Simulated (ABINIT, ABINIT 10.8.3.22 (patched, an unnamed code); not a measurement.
# AlAs (F-43m): G0W0 with ABINIT, start to end

Aim: the G0W0 gap of AlAs (F-43m) on LDA, step by step.

Program: ABINIT 10.8.3.22 (patched build). Level of theory: LDA and many-body steps on it, plane waves. Results are calculated unless marked as measured.

**Experimental background.**

- Gap 3.018 eV: lowest direct gap at Gamma; earlier measurement quoted from literature, technique not stated; 300 K; bulk crystal (pure AlAs, literature value used as model input) (quoted in “Simultaneous Measurement of Mid-Infrared Refractive Indices in Thin-Film Heterostructures: Methodology and Results for GaAs/AlGaAs”, 2023, arxiv:2301.08293).

### 1. Set-up

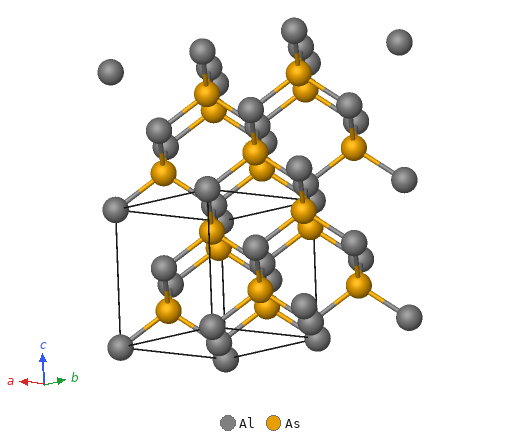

The cell as given, from a free direction (aluminium grey, arsenic orange). 1×2×2 cells are drawn. This picture shows the conventional cell, with its axes. Bonds to atoms that aren't drawn are left out. Some periodic images of atoms are drawn too.

The cell and positions come from the Crystallography Open Database and are kept as given unless a step says otherwise.

### 2. Ground state

This step: ABINIT 10.8.3.22 (patched build); DFT, LDA, plane waves, norm-conserving pseudopotentials.

The ground-state density comes first.

run.abi reads:

```
acell 3*1.0 Angstrom
rprim 
  0.000000000000 2.830400000000 2.830400000000
  2.830400000000 0.000000000000 2.830400000000
  2.830400000000 2.830400000000 -0.000000000000
ntypat 2
znucl 13 33
natom 2
typat 1 2
xred 
  0.000000000000 0.000000000000 0.000000000000
  0.250000000000 0.250000000000 0.250000000000
pp_dirpath "pseudos"
pseudos "Al.upf, As.upf"
ecut 34
ngkpt 6 6 6
nshiftk 1
shiftk 0 0 0
kptopt 1
chksymbreak 0
nband 14
occopt 1
tolvrs 1e-10
nstep 60
prtwf 0
optforces 0
optstress 0
indata_prefix "in"
outdata_prefix "out"
tmpdata_prefix "tmp"
```

Launch:

```console
abinit run.abi > log
```

Numbers of over 12 decimals in the logs are rounded to 6 here.

What it wrote:

```text
.Version 10.8.3.22 of ABINIT. v10.8.2 released Aug 2026.

 Symmetries : space group F-4 3 m (#216); Bravais cF (face-center cubic)
================================================================================
 Values of the parameters that define the memory need of the present run
     intxc =       0    ionmov =       0      iscf =       7    lmnmax =       6
     lnmax =       6     mgfft =      40  mpssoang =       3    mqgrid =    3001
     natom =       2  nloc_mem =       1    nspden =       1   nspinor =       1
    nsppol =       1      nsym =      24    n1xccc =    2501    ntypat =       2
    occopt =       1   xclevel =       1
-    mband =          14        mffmem =           1         mkmem =          16
       mpw =        2909          nfft =       64000          nkpt =          16
================================================================================
  Rough estimation (10% accuracy) of disk space for files :
================================================================================

--------------------------------------------------------------------------------
------------- Echo of variables that govern the present computation ------------
--------------------------------------------------------------------------------
 -outvars: echo values of preprocessed input variables --------
            acell      1.8897261259E+00  1.8897261259E+00  1.8897261259E+00 Bohr

      chksymbreak           0
             ecut      3.40000000E+01 Hartree
-          fftalg         112

              ixc       -1012
              kpt      0.00000000E+00  0.00000000E+00  0.00000000E+00
                       1.66666667E-01  0.00000000E+00  0.00000000E+00
                       3.33333333E-01  0.00000000E+00  0.00000000E+00
                       5.00000000E-01  0.00000000E+00  0.00000000E+00
                       1.66666667E-01  1.66666667E-01  0.00000000E+00
                       3.33333333E-01  1.66666667E-01  0.00000000E+00
                       5.00000000E-01  1.66666667E-01  0.00000000E+00
                      -3.33333333E-01  1.66666667E-01  0.00000000E+00
                      -1.66666667E-01  1.66666667E-01  0.00000000E+00
   [... 5 further rows ...]
                      -3.33333333E-01  3.33333333E-01  1.66666667E-01
                      -3.33333333E-01  5.00000000E-01  1.66666667E-01
         kptrlatt        6    0    0      0    6    0      0    0    6
          kptrlen      4.53850618E+01
P           mkmem          16
            natom           2
            nband          14
            ngfft          40      40      40
             nkpt          16
            nstep          60
             nsym          24
           ntypat           2
              occ      2.000000  2.000000  2.000000  2.000000  2.000000  2.000000
                       2.000000  2.000000  2.000000  0.000000  0.000000  0.000000
                       0.000000  0.000000
        optforces           0
        optstress           0
            prtwf           0
            rprim      0.0000000000E+00  2.8304000000E+00  2.8304000000E+00
[...]
spgroup         216

           tolvrs      1.00000000E-10

             xred      0.0000000000E+00  0.0000000000E+00  0.0000000000E+00
[...]
znucl       13.00000   33.00000

================================================================================

 chkinp: Checking input parameters for consistency.

================================================================================
== DATASET  1 ==================================================================
-   mpi_nproc: 1, omp_nthreads: -1 (-1 if OMP is not activated)

--- !DatasetInfo
iteration_state: {dtset: 1, }
dimensions: {natom: 2, nkpt: 16, mband: 14, nsppol: 1, nspinor: 1, nspden: 1, mpw: 2909, }
cutoff_energies: {ecut:  34.0, pawecutdg:  -1.0, }
electrons: {nelect:   1.80000000E+01, charge:   0.00000000E+00, occopt:   1.00000000E+00, tsmear:   1.00000000E-02, }

 Real(R)+Recip(G) space primitive vectors, cartesian coordinates (Bohr,Bohr^-1):
 R(1)=  0.0000000  5.3486808  5.3486808  G(1)= -0.0934810  0.0934810  0.0934810
 R(2)=  5.3486808  0.0000000  5.3486808  G(2)=  0.0934810 -0.0934810  0.0934810
 R(3)=  5.3486808  5.3486808  0.0000000  G(3)=  0.0934810  0.0934810 -0.0934810
 Unit cell volume ucvol=  3.0603426E+02 bohr^3
 Angles (23,13,12)=  6.00000000E+01  6.00000000E+01  6.00000000E+01 degrees

 getcut: wavevector=  0.0000  0.0000  0.0000  ngfft=  40  40  40
         ecut(hartree)=     34.000   => boxcut(ratio)=   2.01462

--- Pseudopotential description ------------------------------------------------
- Al Generated using ONCVPSP code by D. R. Hamann
- 13.00000   3.00000  180309                  znucl, zion, pspdat
12 -1012 2 -1 1854                            pspcod,pspxc,lmax,lloc,mmax
     nproj     2     2     2
  pspatm : epsatm=    0.57439143
         --- l  ekb(1:nproj) -->
[...]
pspatm: atomic psp has been read  and splines computed

- As Generated using ONCVPSP code by D. R. Hamann
- 33.00000  15.00000  180309                  znucl, zion, pspdat
12 -1012 2 -1 1326                            pspcod,pspxc,lmax,lloc,mmax
     nproj     2     2     2
  pspatm : epsatm=   28.05037194
         --- l  ekb(1:nproj) -->
[...]
2   -9.901684   -4.018623
 pspatm: atomic psp has been read  and splines computed

   5.15245741E+02                                ecore*ucvol(ha*bohr**3)
--------------------------------------------------------------------------------

_setup2: Arith. and geom. avg. npw (full set) are    2900.005    2899.988

================================================================================

--- !BeginCycle
iteration_state: {dtset: 1, }
solver: {iscf: 7, nstep: 60, nline: 4, wfoptalg: 0, }
tolerances: {tolvrs: 1.00E-10, }

     iter   Etot(hartree)      deltaE(h)  residm     vres2
 ETOT  1  -107.46170568116    -1.075E+02 1.423E+00 2.177E+01
 ETOT  2  -108.35627685261    -8.946E-01 5.245E-02 3.720E+01
 ETOT  3  -108.36269989926    -6.423E-03 8.683E-03 6.991E+00
 ETOT  4  -108.36414795228    -1.448E-03 4.280E-03 2.029E-02
 ETOT  5  -108.36415183941    -3.887E-06 3.374E-03 2.601E-03
 ETOT  6  -108.36415220582    -3.664E-07 1.154E-03 6.093E-04
 ETOT  7  -108.36415231861    -1.128E-07 1.252E-03 8.411E-06
 ETOT  8  -108.36415232017    -1.559E-09 2.823E-04 3.489E-08
 ETOT  9  -108.36415232018    -1.316E-11 2.588E-04 1.782E-10
 ETOT 10  -108.36415232018     1.990E-12 5.482E-05 4.197E-13

 At SCF step   10       vres2   =  4.20E-13 < tolvrs=  1.00E-10 =>converged.

--- !ResultsGS
iteration_state: {dtset: 1, }
comment   : Summary of ground state results
lattice_vectors:
- [  0.0000000,   5.3486808,   5.3486808, ]
- [  5.3486808,   0.0000000,   5.3486808, ]
- [  5.3486808,   5.3486808,  -0.0000000, ]
lattice_lengths: [   7.56418,    7.56418,    7.56418, ]
lattice_angles: [ 60.000,  60.000,  60.000, ] # degrees, (23, 13, 12)
lattice_volume:   3.0603426E+02
convergence: {deltae:  1.990E-12, res2:  4.197E-13, residm:  5.482E-05, diffor:  0.000E+00, }
etotal    :  -1.08364152E+02
entropy   :   0.00000000E+00
fermie    :   1.36295806E-01
cartesian_stress_tensor: null
pressure_GPa: null
xred      :
- [  0.0000E+00,   0.0000E+00,   0.0000E+00, Al]
- [  2.5000E-01,   2.5000E-01,   2.5000E-01, As]
cartesian_forces: null
force_length_stats: {min: null, max: null, mean: null, }

 Integrated electronic density in atomic spheres:
 ------------------------------------------------
 Atom  Sphere_radius  Integrated_density
    1        2.00000          0.89766213
    2        2.00000         12.43672547
================================================================================

 ----iterations are completed or convergence reached----

 Mean square residual over all n,k,spin=   37.836E-08; max=  54.819E-06
 reduced coordinates (array xred) for    2 atoms
       0.000000000000      0.000000000000      0.000000000000
       0.250000000000      0.250000000000      0.250000000000
 rms dE/dt=  0.0000E+00; max dE/dt=  0.0000E+00; dE/dt below (all hartree)
    1       0.000000000000      0.000000000000      0.000000000000
    2       0.000000000000      0.000000000000      0.000000000000

 cartesian coordinates (angstrom) at end:
    1      0.000000     0.000000     0.000000
    2      1.415200     1.415200     1.415200
 length scales=  1.889726125908  1.889726125908  1.889726125908 bohr
              =  1.000000000000  1.000000000000  1.000000000000 angstroms
 prteigrs : about to open file out_EIG
 Fermi (or HOMO) energy (hartree) =   0.13630   Average Vxc (hartree)=  -0.35131
 Eigenvalues (hartree) for nkpt=  16  k points:
 kpt#   1, nband= 14, wtk=  0.00463, kpt=  0.0000  0.0000  0.0000 (reduced coord)
  -1.13540   -1.13540   -1.13540   -1.13497   -1.13497   -0.30167    0.13630    0.13630
   0.13630    0.20372    0.29299    0.29299    0.29299    0.45382
 prteigrs : prtvol=0 or 1, do not print more k-points.

--- !EnergyTerms
iteration_state     : {dtset: 1, }
comment             : Components of total free energy in Hartree
kinetic             :  7.68045995159481E+01
hartree             :  3.74650109435326E+01
xc                  : -2.44878598187594E+01
Ewald energy        : -5.35193629854688E+01
psp_core            :  1.68362112340725E+00
local_psp           : -9.59838251924779E+01
non_local_psp       : -5.03263359063583E+01
total_energy        : -1.08364152320176E+02
total_energy_eV     : -2.94873880400264E+03
band_energy         : -1.16408671593745E+01

== END DATASET(S) ==============================================================
================================================================================

 -outvars: echo values of variables after computation  --------
           etotal     -1.0836415232E+02
            nband          14
             nkpt          16
          spgroup         216
 [... the other variables as echoed above ...]

 Calculation completed.
```

Wall time 15 s (1 MPI rank of Arm Neoverse V2, shared host); peak memory 0.07 GiB.

Numbers from this step:

```yaml
total_energy: -2948.7388 eV
gap: 1.351 eV
k_of_the_valence_top: 0, 0, 0
k_of_the_conduction_bottom: 0.5, 0.5, 0
least_direct_gap: 1.835 eV
```

The gap is indirect, with the least direct gap 0.48 eV higher.

(Continued in part 2 of 3.)

[Paths, hosts, dates, memory and timing lines, banners, echoed tables and standing remarks are left out of the program output.]

[Logs are printed without paths, hosts, clocks, repeated set-up lines and the standing remarks that a program may print on its own settings, such as how far it seeks lower states.]

[Runs of the session that timed out or met a known fault of the program may be left out.]

[Hosts, paths, dates, database ids (printed as entryN), source tags and the programs' standing remarks are cut or masked in the printed files.]

[G0W0 gaps are taken among the corrected bands and points alone; a level outside them can change the order at an edge.]

[Where the unnamed code stands beside ABINIT at settings called matched, ABINIT's density can come from a denser mesh and the files from another edition; pairs whose starting gaps differed by over 0.03 eV were left out, so agreement reads better than it is.]
